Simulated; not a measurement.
# The crystal structure of NbAs₂

NbAs₂, monoclinic, space group C2/m (No. 12); a = 9.333 Å, b = 3.361 Å, c = 7.774 Å and β = 119.4°. The picture shows the structure after relaxing cell and atoms with PBEsol.

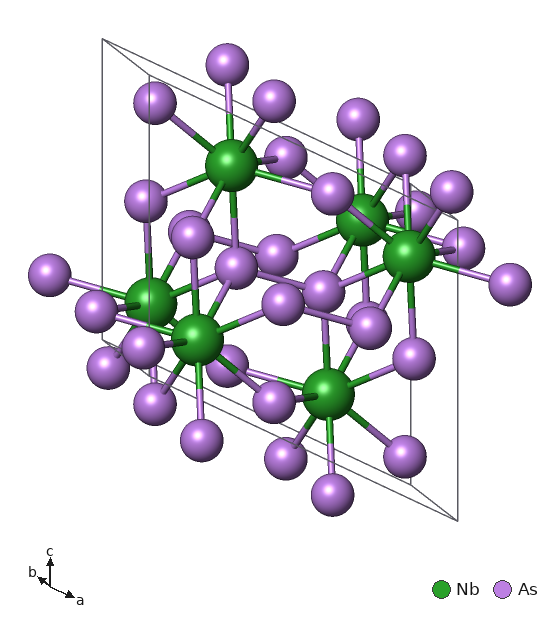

Thin lines mark the conventional cell. Atoms beyond the cell are drawn where they complete the neighbours of those inside.

Around each Nb lie eight As, 2.65–2.72 Å away. Taken together, the bonds run through the whole crystal in three dimensions.

The conventional cell holds 4 formula units in 212.5 Å³, which makes a density of 7.59 g/cm³.

Measured cost: 5.1 min on 1 thread of Arm Neoverse V2, shared host (cell relaxation, PBEsol, NbAs2, 6 atoms, k-mesh 12×12×6, cutoff 420 eV).
